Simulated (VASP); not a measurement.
# BaTiO3: X-ray absorption with a core hole

What does the core hole do to the absorption edge in BaTiO3? The cell has space group P4/mmm. Within 0.03 Å the cell has the higher symmetry Pm-3m, so small anisotropies below come from that deviation of the entry. The start is a cell from a database of measured crystal structures.

Main program and level: VASP 6.6.1; PBE, no spin polarisation; plane waves and PAW (O, Ba_sv_GW, Ti_sv, O), in the first sound run; inputs show where later runs differ.

## Step 1: The structure

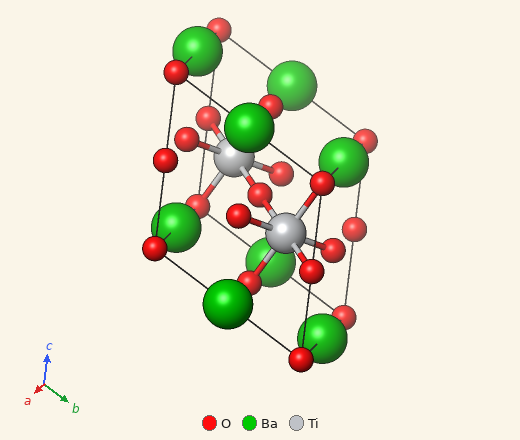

The starting structure, seen slightly off an axis (oxygen red, barium green, titanium light grey). Some periodic images of atoms are drawn too.

## Step 2: Supercell without a hole

The cell without a hole gives, with ICORELEVEL = 1, the Kohn-Sham core levels of the initial state. It is a supercell, which puts a hole 5.7 Å from its nearest image.

The input, INCAR:

```
SYSTEM = BaTiO3
PREC = Accurate
ENCUT = 400
EDIFF = 1E-05
NELM = 100
ISMEAR = 0
SIGMA = 0.05
LREAL = .FALSE.
ALGO = Normal
GGA = PE
NBANDS = 50
LASPH = .TRUE.
LWAVE = .FALSE.
LCHARG = .FALSE.
KPAR = 2
NCORE = 4
ICORELEVEL = 1
```

The input, POSCAR:

```
BaTiO3
1.0
   -3.9998000000      3.9998000000      0.0000000000
   -3.9998000000     -3.9998000000      0.0000000000
    3.9998000000      0.0000000000      4.0180000000
O Ba Ti O
1 2 2 5
Direct
    0.0000000000      0.5000000000      0.5000000000
    0.5000000000      0.5000000000      0.0000000000
    0.0000000000      0.0000000000      0.0000000000
    0.7500000000      0.2500000000      0.5000000000
    0.2500000000      0.7500000000      0.5000000000
    0.5000000000      0.0000000000      0.5000000000
    0.5000000000      0.5000000000      0.5000000000
    0.0000000000      0.0000000000      0.5000000000
    0.5000000000      0.0000000000      0.0000000000
    0.0000000000      0.5000000000      0.0000000000
```

The input, KPOINTS:

```
Automatic mesh
0
Gamma
3 3 3
0 0 0
```

The projector-augmented-wave data sets are O, Ba_sv_GW, Ti_sv and O (PBE family, release 64).

Started as:

```
$ mpirun -np 8 vasp_std
```

Output:

```text
[banner, memory and clock lines left out]
running    8 mpi-ranks, on    1 nodes
 distrk:  each k-point on    4 cores,    2 groups
 distr:  one band on    4 cores,    1 groups

 POSCAR found type information on POSCAR O BaTiO
 POSCAR found :  4 types and      10 ions
 LDA part: xc-table for (Slater+PW92), standard interpolation
 POSCAR, INCAR and KPOINTS ok, starting setup
 FFT: planning ... GRIDC
 FFT: planning ... GRID_SOFT
 FFT: planning ... GRID
 WAVECAR not read
 entering main loop
       N       E                     dE             d eps       ncg     rms          rms(c)
DAV:   1     0.119995537984E+04    0.12000E+04   -0.30534E+04   800   0.148E+03
DAV:   2     0.176527191593E+03   -0.10234E+04   -0.99206E+03   864   0.609E+02
DAV:   3    -0.826308831449E+02   -0.25916E+03   -0.24577E+03  1380   0.280E+02
DAV:   4    -0.104230694746E+03   -0.21600E+02   -0.21470E+02  1472   0.103E+02
DAV:   5    -0.105602733755E+03   -0.13720E+01   -0.13706E+01  1496   0.214E+01    0.321E+01
DAV:   6    -0.826369645179E+02    0.22966E+02   -0.11933E+02  1232   0.737E+01    0.118E+01
DAV:   7    -0.833530298655E+02   -0.71607E+00   -0.25498E+01  1272   0.325E+01    0.937E+00
DAV:   8    -0.831561772064E+02    0.19685E+00   -0.17941E+00  1384   0.873E+00    0.619E+00
DAV:   9    -0.830579925714E+02    0.98185E-01   -0.56899E-01  1286   0.544E+00    0.147E+00
DAV:  10    -0.830785724845E+02   -0.20580E-01   -0.11914E-01  1458   0.192E+00    0.824E-01
DAV:  11    -0.830699678388E+02    0.86046E-02   -0.20089E-02  1288   0.105E+00    0.424E-01
DAV:  12    -0.830690221606E+02    0.94568E-03   -0.16779E-02  1190   0.907E-01    0.129E-01
DAV:  13    -0.830684126230E+02    0.60954E-03   -0.23058E-03  1192   0.387E-01    0.764E-02
DAV:  14    -0.830684004172E+02    0.12206E-04   -0.68729E-04  1264   0.142E-01    0.396E-02
DAV:  15    -0.830684255168E+02   -0.25100E-04   -0.69679E-05   934   0.725E-02    0.358E-02
DAV:  16    -0.830684040835E+02    0.21433E-04   -0.53022E-05   890   0.756E-02    0.118E-02
DAV:  17    -0.830684029298E+02    0.11538E-05   -0.40958E-06   570   0.204E-02
   1 F= -.83068403E+02 E0= -.83068403E+02  d E =-.267041E-25
```

Elapsed: 29 s, on 8 MPI ranks of AMD EPYC 7R43, shared host; peak memory 1.1 GiB.

The logs omit lines about the potential files and the build; timing stands in the text.

Parts of OUTCAR (step 2):

```text
ion  position               nearest neighbor table
   1  0.000  0.500  0.500-   4 2.00   5 2.00
   2  0.500  0.500  0.000-
   3  0.000  0.000  0.000-
   4  0.750  0.250  0.500-   1 2.00   6 2.00   7 2.00   8 2.00  10 2.01   9 2.01
   5  0.250  0.750  0.500-   1 2.00   6 2.00   7 2.00   8 2.00   9 2.01  10 2.01
   6  0.500  0.000  0.500-   4 2.00   5 2.00
   7  0.500  0.500  0.500-   4 2.00   5 2.00
   8  0.000  0.000  0.500-   4 2.00   5 2.00
   9  0.500  0.000  0.000-   4 2.01   5 2.01
  10  0.000  0.500  0.000-   5 2.01   4 2.01

  LATTYP: Found a body centered tetragonal cell.
 ALAT       =     5.6565714068
 C/A-ratio  =     1.4206485558

 Subroutine GETGRP returns: Found  8 space group operations
 (whereof  4 operations were pure point group operations)

The static configuration has the point symmetry C_2h.
 The point group associated with its full space group is D_2h.

 Found      8 irreducible k-points:

   k-points           NKPTS =      8   k-points in BZ     NKDIM =      8   number of bands    NBANDS=     50

   dimension x,y,z NGX =    40 NGY =   40 NGZ =   40
   dimension x,y,z NGXF=    80 NGYF=   80 NGZF=   80

   ENCUT  =  400.0 eV  29.40 Ry    5.42 a.u.   9.22  9.22  9.25*2*pi/ulx,y,z

   NELECT =      80.0000    total number of electrons

 k-points in reciprocal lattice and weights: Automatic mesh
   0.00000000  0.00000000  0.00000000       0.037
   0.33333333  0.00000000  0.00000000       0.296
   0.33333333  0.33333333  0.00000000       0.148
   0.33333333 -0.33333333  0.33333333       0.148
  -0.33333333  0.33333333  0.00000000       0.074
   0.33333333  0.33333333 -0.33333333       0.074
   0.00000000  0.00000000  0.33333333       0.074
   0.33333333  0.00000000  0.33333333       0.148

 the core state eigenenergies are
   1-  1s   -498.7040
   2-  1s -37234.6840  2s  -5872.1771  2p  -5263.3844  3s  -1227.7045  3p  -1032.6383
       3d   -749.5924  4s   -228.8605  4p   -165.9704  4d    -74.7171
   3-  1s -37234.6840  2s  -5872.1771  2p  -5263.3844  3s  -1227.7045  3p  -1032.6383
       3d   -749.5924  4s   -228.8605  4p   -165.9704  4d    -74.7171
   4-  1s  -4857.3328  2s   -526.3830  2p   -433.6358
   5-  1s  -4857.3328  2s   -526.3830  2p   -433.6358
   6-  1s   -498.7033
   7-  1s   -498.7035
   8-  1s   -498.7035
   9-  1s   -498.6901
  10-  1s   -498.6901

 E-fermi :   5.7660

 k-point     1 :       0.0000    0.0000    0.0000
  band No.  band energies     occupation
    ...
     36       5.2824      2.00000
     37       5.2824      2.00000
     38       5.3912      2.00000
     39       5.3913      2.00000
     40       5.4052      2.00000
     41       7.1654      0.00000
     42       7.1654      0.00000
     43       7.1735      0.00000
     44       9.2826      0.00000
     45       9.3165      0.00000
    ...

 k-point     2 :       0.3333    0.0000    0.0000
  band No.  band energies     occupation
    ...
     36       4.8022      2.00000
     37       4.8147      2.00000
     38       4.8680      2.00000
     39       4.8870      2.00000
     40       5.0893      2.00000
     41       7.9419      0.00000
     42       8.0039      0.00000
     43       8.0118      0.00000
     44       9.0725      0.00000
     45       9.0730      0.00000
    ...

 k-point     3 :       0.3333    0.3333    0.0000
  band No.  band energies     occupation
    ...
     36       4.3888      2.00000
     37       4.4579      2.00000
     38       4.4800      2.00000
     39       4.5341      2.00000
     40       5.0859      2.00000
     41       8.0867      0.00000
     42       8.4786      0.00000
     43       8.5770      0.00000
     44       8.8960      0.00000
     45       8.9645      0.00000
    ...

  Total       -2.0854403     -2.0847244     -2.7676856      0.0000000     -0.0000000      0.0000000
  in kB      -25.9891370    -25.9802155    -34.4914021      0.0000000     -0.0000000      0.0000000
  external PRESSURE =     -28.8202515 kB  Pullay stress =       0.0000000 kB

  energy-cutoff  :      400.00
  volume of cell :      128.56
      direct lattice vectors                 reciprocal lattice vectors
    -3.999800000  3.999800000  0.000000000    -0.125006250  0.125006250  0.124440020
    -3.999800000 -3.999800000  0.000000000    -0.125006250 -0.125006250  0.124440020
     3.999800000  0.000000000  4.018000000     0.000000000  0.000000000  0.248880040

 POSITION                                       TOTAL-FORCE (eV/Angst)
 -----------------------------------------------------------------------------------
      0.00000     -1.99990      2.00900         0.000000     -0.000000      0.000000
     -3.99980      0.00000      0.00000         0.000000      0.000000      0.000000
      0.00000      0.00000      0.00000        -0.000000     -0.000000      0.000000
     -1.99990      1.99990      2.00900        -0.000057     -0.000000     -0.000000
     -1.99990     -1.99990      2.00900         0.000057     -0.000000      0.000000
      0.00000      1.99990      2.00900         0.000000     -0.000000      0.000000
     -1.99990      0.00000      2.00900        -0.000000     -0.000000      0.000000
      1.99990      0.00000      2.00900         0.000000      0.000000      0.000000
     -1.99990      1.99990      0.00000        -0.000000     -0.000000      0.000000
     -1.99990     -1.99990      0.00000        -0.000000     -0.000000      0.000000
 -----------------------------------------------------------------------------------
    total drift:                               -0.000000     -0.000000     -0.000000

  FREE ENERGIE OF THE ION-ELECTRON SYSTEM (eV)
  ---------------------------------------------------
  free  energy   TOTEN  =       -83.0684029298 eV

  energy  without entropy=      -83.0684029298  energy(sigma->0) =      -83.06840293

[... 3 further parts left out ...]
```

These are scalar-relativistic Kohn-Sham levels of the ground state, with no core hole, so they are not binding energies.

This step gave:

| Property | Result |
| --- | --- |
| free energy (TOTEN) | -83.0684 eV |
| Fermi energy | 5.766 eV |
| pressure | -2.882 GPa |

The two shallowest core shells, for the first atom of each element alone. Core levels, by row:

```tsv
atom	shell	level below the valence-band top (eV)
O1	1s	504.1
Ba2	4p	171.4
Ba2	4d	80.12
Ti4	2s	531.8
Ti4	2p	439
O9	1s	504.1
```

## Step 3: K edge, Wyckoff site O e, full hole

This step: supercell core-hole method, PBE, full hole, no spin polarisation; plane waves and PAW (O, Ba_sv_GW, Ti_sv, O) (VASP 6.6.1).

One core electron is taken from the first atom, which POSCAR lists as a species of its own, and NELECT stays that of the neutral valence shell, so the cell is charged against a background. NBANDS covers the range above the edge. The first density still holds the charge taken from the core, which is what the BRMIX lines of the log report.

The input, INCAR:

```
SYSTEM = BaTiO3
PREC = Accurate
ENCUT = 400
EDIFF = 1E-06
NELM = 100
ISMEAR = 0
SIGMA = 0.05
LREAL = .FALSE.
ALGO = Normal
GGA = PE
NBANDS = 120
LASPH = .TRUE.
LWAVE = .FALSE.
LCHARG = .FALSE.
KPAR = 2
ICORELEVEL = 2
CLNT = 1
CLN = 1
CLL = 0
CLZ = 1
CH_LSPEC = .TRUE.
CH_NEDOS = 1500
CH_SIGMA = 0.5
NELECT = 80
```

POSCAR is that of step 2.

KPOINTS is that of step 2.

Started as:

```
$ mpirun -np 8 vasp_std
```

Output:

```text
[banner, memory and clock lines left out]
running    8 mpi-ranks, on    1 nodes
 distrk:  each k-point on    4 cores,    2 groups
 distr:  one band on    1 cores,    4 groups

 POSCAR found type information on POSCAR O BaTiO
 POSCAR found :  4 types and      10 ions
|                                                                             |
|           W    W    AA    RRRRR   N    N  II  N    N   GGGG   !!!           |
|           W    W   A  A   R    R  NN   N  II  NN   N  G    G  !!!           |
|           W    W  A    A  R    R  N N  N  II  N N  N  G       !!!           |
|           W WW W  AAAAAA  RRRRR   N  N N  II  N  N N  G  GGG   !            |
|           WW  WW  A    A  R   R   N   NN  II  N   NN  G    G                |
|           W    W  A    A  R    R  N    N  II  N    N   GGGG   !!!           |
|                                                                             |
|     For optimal performance we recommend to set                             |
|       NCORE = 2 up to number-of-cores-per-socket                            |
|     NCORE specifies how many cores store one orbital (NPAR=cpu/NCORE).      |
|     This setting can greatly improve the performance of VASP for DFT.       |
|     The default, NCORE=1 might be grossly inefficient on modern             |
|     multi-core architectures or massively parallel machines. Do your        |
|     Unfortunately you need to use the default for GW and RPA                |
|     calculations (for HF NCORE is supported but not extensively tested      |
|     yet).                                                                   |
|                                                                             |

 LDA part: xc-table for (Slater+PW92), standard interpolation
 POSCAR, INCAR and KPOINTS ok, starting setup
 FFT: planning ... GRIDC
 FFT: planning ... GRID_SOFT
 FFT: planning ... GRID
 WAVECAR not read
 entering main loop
       N       E                     dE             d eps       ncg     rms          rms(c)
DAV:   1     0.773992007494E+03    0.77399E+03   -0.23411E+04  1920   0.619E+02
DAV:   2    -0.127963458206E+03   -0.90196E+03   -0.78998E+03  1992   0.241E+02
DAV:   3    -0.251016846286E+03   -0.12305E+03   -0.11768E+03  2112   0.955E+01
DAV:   4    -0.261425126436E+03   -0.10408E+02   -0.10149E+02  3400   0.241E+01
DAV:   5    -0.261657025356E+03   -0.23190E+00   -0.23165E+00  2840   0.389E+00BRMIX: very serious problems
 the old and the new charge density differ
 old charge density:    81.00000 new   80.00000
BRMIX: very serious problems
 the old and the new charge density differ
 old charge density:    81.00000 new   80.00000
    0.387E+01
DAV:   6    -0.228381884697E+03    0.33275E+02   -0.27859E+01  2888   0.352E+01    0.139E+01
DAV:   7    -0.227875667137E+03    0.50622E+00   -0.10068E+01  2312   0.142E+01    0.989E+00
DAV:   8    -0.227105808367E+03    0.76986E+00   -0.10272E+00  2320   0.573E+00    0.439E+00
DAV:   9    -0.227103591233E+03    0.22171E-02   -0.35098E-01  2640   0.178E+00    0.217E+00
DAV:  10    -0.227118765278E+03   -0.15174E-01   -0.44967E-02  2296   0.108E+00    0.104E+00
DAV:  11    -0.227105853128E+03    0.12912E-01   -0.16370E-02  2120   0.873E-01    0.286E-01
DAV:  12    -0.227105334359E+03    0.51877E-03   -0.17285E-03  2728   0.160E-01    0.156E-01
DAV:  13    -0.227105298714E+03    0.35645E-04   -0.19312E-04  2808   0.551E-02    0.737E-02
DAV:  14    -0.227105275371E+03    0.23344E-04   -0.58592E-05  2608   0.503E-02    0.241E-02
DAV:  15    -0.227105268719E+03    0.66515E-05   -0.28989E-05  2264   0.295E-02    0.123E-02
DAV:  16    -0.227105267818E+03    0.90162E-06   -0.33538E-06  2272   0.903E-03
   1 F= -.22710527E+03 E0= -.22710527E+03  d E =-.389100E-20
 Starting Core_Hole_Spec
 Ending Core_Hole_Spec
```

It took 55 s on 8 MPI ranks; peak memory 1.2 GiB.

From OUTCAR (step 3):

```text
NELECT = 80

 ion  position               nearest neighbor table
   1  0.000  0.500  0.500-   4 2.00   5 2.00
   2  0.500  0.500  0.000-
   3  0.000  0.000  0.000-
   4  0.750  0.250  0.500-   1 2.00   6 2.00   7 2.00   8 2.00  10 2.01   9 2.01
   5  0.250  0.750  0.500-   1 2.00   6 2.00   7 2.00   8 2.00   9 2.01  10 2.01
   6  0.500  0.000  0.500-   4 2.00   5 2.00
   7  0.500  0.500  0.500-   4 2.00   5 2.00
   8  0.000  0.000  0.500-   4 2.00   5 2.00
   9  0.500  0.000  0.000-   4 2.01   5 2.01
  10  0.000  0.500  0.000-   5 2.01   4 2.01

 Found      8 irreducible k-points:

   k-points           NKPTS =      8   k-points in BZ     NKDIM =      8   number of bands    NBANDS=    120

 the core state eigenenergies are
   1-  1s   -564.8832
   2-  1s -37234.6108  2s  -5872.0826  2p  -5263.2930  3s  -1227.5727  3p  -1032.5069
       3d   -749.4652  4s   -228.6639  4p   -165.7671  4d    -74.4997
   3-  1s -37234.6108  2s  -5872.0826  2p  -5263.2930  3s  -1227.5727  3p  -1032.5069
       3d   -749.4652  4s   -228.6639  4p   -165.7671  4d    -74.4997
   4-  1s  -4857.7898  2s   -526.7945  2p   -434.0534
   5-  1s  -4857.7898  2s   -526.7945  2p   -434.0534
   6-  1s   -498.9054
   7-  1s   -498.8262
   8-  1s   -498.8262
   9-  1s   -498.8092
  10-  1s   -498.8092

 E-fermi :   5.8347

 k-point     1 :       0.0000    0.0000    0.0000
  band No.  band energies     occupation
    ...
     36       4.8737      2.00000
     37       4.8825      2.00000
     38       5.4298      2.00000
     39       5.4367      2.00000
     40       5.5180      2.00000
     41       6.9684      0.00000
     42       6.9752      0.00000
     43       7.1001      0.00000
     44       8.8731      0.00000
     45       9.1589      0.00000
    ...

 k-point     2 :       0.3333    0.0000    0.0000
  band No.  band energies     occupation
    ...
     36       4.2439      2.00000
     37       4.7626      2.00000
     38       4.8777      2.00000
     39       4.9601      2.00000
     40       5.1304      2.00000
     41       7.6614      0.00000
     42       7.7385      0.00000
     43       7.9197      0.00000
     44       8.7081      0.00000
     45       8.7466      0.00000
    ...

  Total      -11.2445173    -15.4096952    -16.0791856      0.0000000     -0.0000000      0.0000000
  in kB     -140.1312250   -192.0384314   -200.3817435      0.0000000     -0.0000000      0.0000000
  external PRESSURE =    -177.5171333 kB  Pullay stress =       0.0000000 kB

 POSITION                                       TOTAL-FORCE (eV/Angst)
 -----------------------------------------------------------------------------------
      0.00000     -1.99990      2.00900         0.000000      0.000000      0.000000
     -3.99980      0.00000      0.00000         0.000000     -0.000000      0.000000
      0.00000      0.00000      0.00000         0.000000     -0.000000      0.000000
     -1.99990      1.99990      2.00900         3.651117      0.000000      0.000000
     -1.99990     -1.99990      2.00900        -3.651117      0.000000      0.000000
      0.00000      1.99990      2.00900         0.000000      0.000000      0.000000
     -1.99990      0.00000      2.00900         0.000000      0.000000      0.000000
      1.99990      0.00000      2.00900         0.000000     -0.000000      0.000000
     -1.99990      1.99990      0.00000         0.000000      0.000000      0.000000
     -1.99990     -1.99990      0.00000         0.000000      0.000000      0.000000
 -----------------------------------------------------------------------------------
    total drift:                               -0.000000     -0.000000     -0.000000

  FREE ENERGIE OF THE ION-ELECTRON SYSTEM (eV)
  ---------------------------------------------------
  free  energy   TOTEN  =      -227.1052678176 eV

  energy  without entropy=     -227.1052678176  energy(sigma->0) =     -227.10526782

[... 7 parts as in an earlier step ...]

[... 4 further parts left out ...]
```

This step gave:

```yaml
free_energy_toten: -227.1053 eV
fermi_energy: 5.835 eV
```

The imaginary dielectric function times 10^5 has structure finer than the step of the table below, so its rows give means over 2 eV, whole bins alone (the curve runs from 516 to 561 eV). Peaks (eV: height): xx 524.5: 35.0, 526.2: 47.2, 536.4: 61.3; yy 523.0: 23.7, 528.5: 30.9, 531.6: 18.2, 536.2: 20.1, 538.2: 16.8, 543.5: 24.8, 551.6: 25.1; zz 523.0: 24.0, 528.6: 31.0, 531.6: 18.3, 536.2: 20.3, 538.1: 16.3, 543.5: 23.4, 551.7: 26.5.

Smoothed further by a Gaussian, to a width of roughly 1 to 1.2 eV in all; heights scale with one over the cell volume; the energy axis is the program's own, and the fall at its high end is where NBANDS ends. Imaginary dielectric function times 10^5 against photon energy; means over each step:

```tsv
photon energy (eV)	xx	yy	zz
518	0	0.00998	0.00994
520	0.00183	0.266	0.258
522	0.950	9.82	10.0
524	20.3	9.86	9.88
526	37.3	4.83	5.00
528	13.0	26.0	25.9
530	9.52	13.5	13.6
532	6.77	14.5	14.7
534	9.49	12.6	12.6
536	49.2	15.9	16.0
538	20.0	14.0	13.7
540	3.93	7.00	6.67
542	3.01	10.9	11.4
544	5.19	17.7	16.8
546	4.56	7.48	7.48
548	4.51	4.54	4.74
550	5.42	12.9	13.6
552	5.14	19.8	20.7
554	0.236	1.21	1.13
556	0	0	0
```

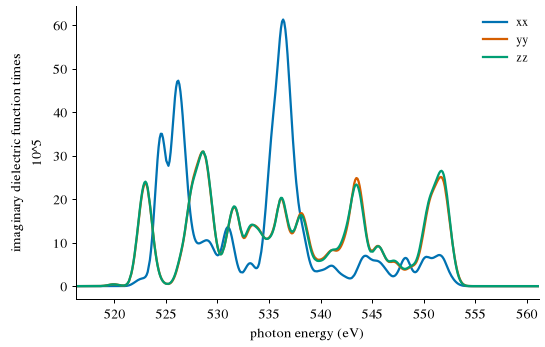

Imaginary dielectric function times 10^5, plotted against photon energy.

The smoothed xx curve reaches a tenth of its top at about 523 eV.

(Continued in part 2 of 2.)

[Lines on the potential files, build, host, timing and source positions are cut from VASP's logs without a mark.]

[Logs are printed without paths, hosts, clocks, repeated set-up lines and the standing remarks that a program may print on its own settings, such as how far it seeks lower states.]

[Hosts, paths, dates, database ids (printed as entryN), source tags and the programs' standing remarks are cut or masked in the printed files.]
